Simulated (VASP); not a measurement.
# Electronic density of states of TaAs

TaAs in the tetragonal space group I4₁md, a = 3.443 Å and c = 11.731 Å. Computed with r²SCAN in VASP (16 × 16 × 16 k-points). The cell was relaxed with r²SCAN. Zero is the Fermi level.

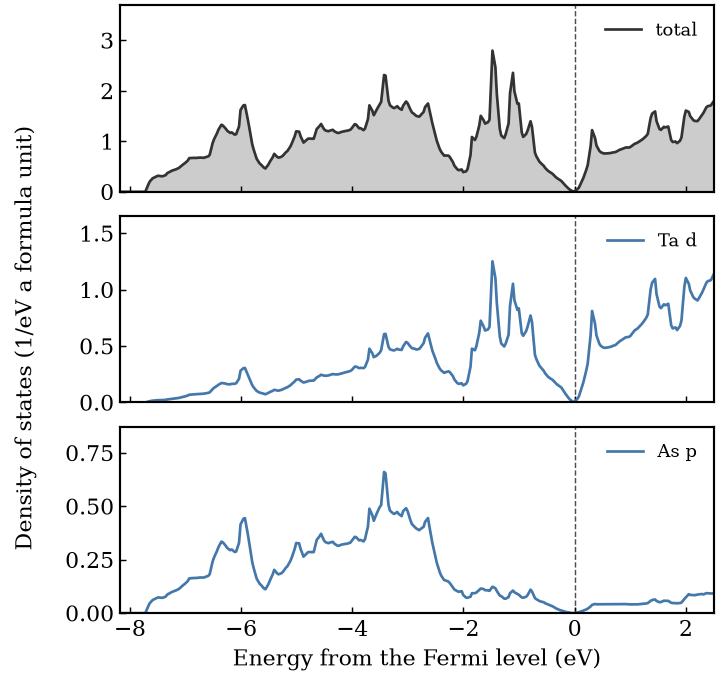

The density of states at the Fermi level is 0.0092 per eV and formula unit; within 0.3 eV of it the states are mostly Ta d (about 65 %). That is little: over the 2 eV below, the mean is 1.0, so the Fermi level sits in a dip. From about −7.7 eV up to zero the filled states follow one another without a break and hold 8 electrons a formula unit. The run's other 8 electrons a formula unit lie deeper. The curves by orbital and the shares of the total count only what lies inside spheres round the atoms; the rest lies between them. No spin–orbit coupling is included, which for Ta changes the states noticeably.

Run time: 10 min on 4 MPI ranks of Intel Xeon 6975P-C (Granite Rapids), shared host (VASP, SCF and DOS, r2SCAN, TaAs, 4 atoms, k-mesh 16×16×16, cutoff 400 eV).
